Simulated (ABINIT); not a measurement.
# Tellurium (P3_121, 3 atoms a cell): G0W0 in ABINIT against the screening cutoff in the self-energy, part 2 of 2

How does the gap of Tellurium (P3_121, 3 atoms a cell) converge in the screening cutoff in the self-energy?

ABINIT 10.8.3; PBE and many-body steps on it, plane waves. Known limits of the many-body steps: not at the basis limit; model gap, bands may invert with spin-orbit coupling; exchange with frozen shells missing; screening runs away on this mesh; no spin-orbit coupling; coarse k mesh.

So far. Step 5 (2.8 Ha): The gap on the mesh goes from 0.17 eV to 0.47 eV, a correction of +0.29 eV. Step 6 (4 Ha): Against the run before, the gap moves by +0.022 eV.

The database entry behind the starting cell differs from later determinations by our own check (inner coordinate of an old entry), so it need not match the best structure at ambient conditions.

### 7. 6 Ha

Level of this step: G0W0 on PBE, plane waves, norm-conserving pseudopotentials (ABINIT).

run.abi reads:

```
acell 3*1.0 Angstrom
rprim 
  4.454000000025 -0.000000000006 0.000000000000
  -2.227000000008 3.857277148481 0.000000000000
  0.000000000000 0.000000000000 5.924000000000
ntypat 1
znucl 52
natom 3
typat 1 1 1
xred 
  0.269000000000 0.000000000000 0.333333333333
  0.000000000000 0.269000000000 0.666666666667
  0.731000000000 0.731000000000 -0.000000000000
pp_dirpath "pseudos"
pseudos "Te.upf"
ecut 34
ngkpt 3 3 2
nshiftk 1
shiftk 0 0 0
kptopt 1
chksymbreak 0
istwfk *1
occopt 1
irdwfk 1
optdriver 4
nband 327
gwcalctyp 0
ecutsigx 34
symsigma 1
nkptgw 2
kptgw 
  0.3333333333 0.3333333333 0.5000000000
  0.0000000000 0.0000000000 0.0000000000
bdgw 
  23 27
  22 26
ecuteps 6
irdscr 1
ppmodel 1
indata_prefix "in"
outdata_prefix "out"
tmpdata_prefix "tmp"
```

Launch:

```console
$ OMP_NUM_THREADS=1 mpirun -n 4 abinit run.abi > log
```

Output:

```text
.Version 10.8.3 of ABINIT. v10.8.2 released Aug 2026.

 Symmetries : space group P3_1 2 1 (#152); Bravais hP (primitive hexag.)
[... echo of the input left out ...]
== DATASET  1 ==================================================================
-   mpi_nproc: 4, omp_nthreads: 1 (-1 if OMP is not activated)

--- !DatasetInfo
iteration_state: {dtset: 1, }
dimensions: {natom: 3, nkpt: 6, mband: 327, nsppol: 1, nspinor: 1, nspden: 1, mpw: 6557, }
cutoff_energies: {ecut:  34.0, pawecutdg:  -1.0, }
[...]
Band     E0 <VxcDFT>   SigX SigC(E0)      Z dSigC/dE  Sig(E)    E-E0       E
[...]
25   5.696 -12.128  -9.580  -3.288   0.781  -0.280 -12.706  -0.579   5.117
       26   5.696 -12.128  -9.580  -3.288   0.781  -0.280 -12.706  -0.579   5.117

== END DATASET(S) ==============================================================
================================================================================

 -outvars: echo values of variables after computation  --------
           etotal      0.0000000000E+00
            nband         327
             nkpt           6
          spgroup         152
 [... the other variables as echoed above ...]

 Calculation completed.
```

Wall time 65 s (4 MPI ranks of Arm Neoverse V1, shared host); peak memory 1.8 GiB; 4.3 min of CPU time.

This step gave:

```yaml
g0w0_gap_on_the_points_computed: 0.5030 eV
starting_gap_on_the_mesh: 0.1739 eV
k_of_the_valence_top: 0.3333, 0.3333, 0.5
k_of_the_conduction_bottom: 0.3333, 0.3333, 0.5
least_direct_g0w0_gap_on_the_computed_points: 0.5030 eV
```

Against the run before, the gap moves by +0.014 eV.

### 8. 8 Ha

Edit run.abi of step 7 so:

```diff
@@ -36,3 +36,3 @@
   22 26
-ecuteps 6
+ecuteps 8
 irdscr 1
```

Output:

```text
.Version 10.8.3 of ABINIT. v10.8.2 released Aug 2026.

 Symmetries : space group P3_1 2 1 (#152); Bravais hP (primitive hexag.)
[... echo of the input left out ...]
== DATASET  1 ==================================================================
-   mpi_nproc: 4, omp_nthreads: 1 (-1 if OMP is not activated)

--- !DatasetInfo
iteration_state: {dtset: 1, }
dimensions: {natom: 3, nkpt: 6, mband: 327, nsppol: 1, nspinor: 1, nspden: 1, mpw: 6557, }
cutoff_energies: {ecut:  34.0, pawecutdg:  -1.0, }
[...]
Band     E0 <VxcDFT>   SigX SigC(E0)      Z dSigC/dE  Sig(E)    E-E0       E
[...]
25   5.696 -12.128  -9.580  -3.294   0.781  -0.280 -12.711  -0.584   5.112
       26   5.696 -12.128  -9.580  -3.294   0.781  -0.280 -12.711  -0.584   5.112

== END DATASET(S) ==============================================================
================================================================================

 -outvars: echo values of variables after computation  --------
           etotal      0.0000000000E+00
            nband         327
             nkpt           6
          spgroup         152
 [... the other variables as echoed above ...]

 Calculation completed.
```

The job ended after 2.5 min (4 MPI ranks; peak memory 2.6 GiB; 9.9 min of CPU time).

This step gave:

```
G0W0 gap on the points computed              : 0.504 eV
starting gap on the mesh                     : 0.1739 eV
k of the valence top                         : 0.3333, 0.3333, 0.5
k of the conduction bottom                   : 0.3333, 0.3333, 0.5
least direct G0W0 gap on the computed points : 0.504 eV
```

Against the run before, the gap moves by +0.001 eV.

### 9. The runs together

Times are wall times on 4 MPI ranks of Arm Neoverse V1, shared host, good to a factor of about two. A run's time includes the screening step that it read.

```csv
run,mesh,bands,screening cutoff (eV),DFT gap (eV),gap on the mesh (eV),direct (eV),ε∞ used,time
0.8 Ha,3×3×2,327,21.8,0.174,0.375,0.375,1659.69,4.2 min
1.6 Ha,3×3×2,327,43.5,0.174,0.389,0.389,1659.69,4.2 min
2.8 Ha,3×3×2,327,76.2,0.174,0.467,0.467,1659.69,4.3 min
4 Ha,3×3×2,327,108.8,0.174,0.489,0.489,1659.69,4.5 min
6 Ha,3×3×2,327,163.3,0.174,0.503,0.503,1659.69,5.2 min
8 Ha,3×3×2,327,217.7,0.174,0.504,0.504,1659.69,6.6 min
```

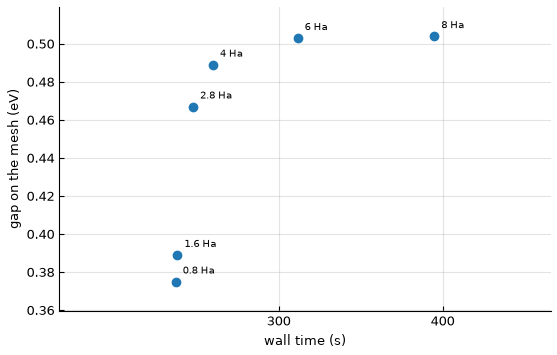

Result against wall time.

### 10. Outcome

```yaml
0p8_ha: 0.375 eV
1p6_ha: 0.389 eV
2p8_ha: 0.467 eV
4_ha: 0.489 eV
6_ha: 0.503 eV
8_ha: 0.504 eV
known_limits: not at the basis limit; model gap, bands may invert with spin-orbit coupling; exchange with frozen shells missing; screening runs away on this mesh; no spin-orbit coupling; coarse k mesh
```

What this shows: The setting moved: screening cutoff in the self-energy. From 0.8 Ha to 8 Ha the gap moves by +0.13 eV. It holds to 0.03 eV from 4 Ha on. Bands and screening cutoff are coupled, so a series along one setting does not show full convergence. Bands and cutoff are finite, so the gap is not at the basis limit. The miss can reach some tenths of an eV and take either sign; the mesh is an error of its own. In the G0W0 runs levels were corrected at 2 k points alone, so a gap called «on the mesh» is the least over those, and an edge elsewhere would be missed. The 3×3×2 mesh is coarse for this cell, which bears on the long-range parts of exchange and screening. With atoms this heavy and so narrow a gap, spin-orbit coupling can invert the bands. These scalar-relativistic gaps are then model values, not to be set against experiment, and a spin-orbit change taken from DFT can't simply be added. The norm-conserving file of at least one element keeps a d shell over frozen s and p shells of the same row. Exchange with those shells is missing from the self-energy, an error of 0.3 to 0.9 eV in cases checked, whose sign depends on which edge lies on those atoms. For the PBE start: On this mesh the RPA ε∞ passes 90, more than nearly any semiconductor shows; a coarse mesh does this where one point with a narrow direct gap carries much weight. The screening is then too strong, and the G0W0 gap should not be taken as the material's.

[Paths, hosts, dates, memory and timing lines, banners, echoed tables and standing remarks are left out of the program output.]

[Logs are printed without paths, hosts, clocks, repeated set-up lines and the standing remarks that a program may print on its own settings, such as how far it seeks lower states.]

[Runs of the session that timed out or met a known fault of the program may be left out.]

[Hosts, paths, dates, database ids (printed as entryN), source tags and the programs' standing remarks are cut or masked in the printed files.]

[G0W0 gaps are taken among the corrected bands and points alone; a level outside them can change the order at an edge.]

[Where the unnamed code stands beside ABINIT at settings called matched, ABINIT's density can come from a denser mesh and the files from another edition; pairs whose starting gaps differed by over 0.03 eV were left out, so agreement reads better than it is.]
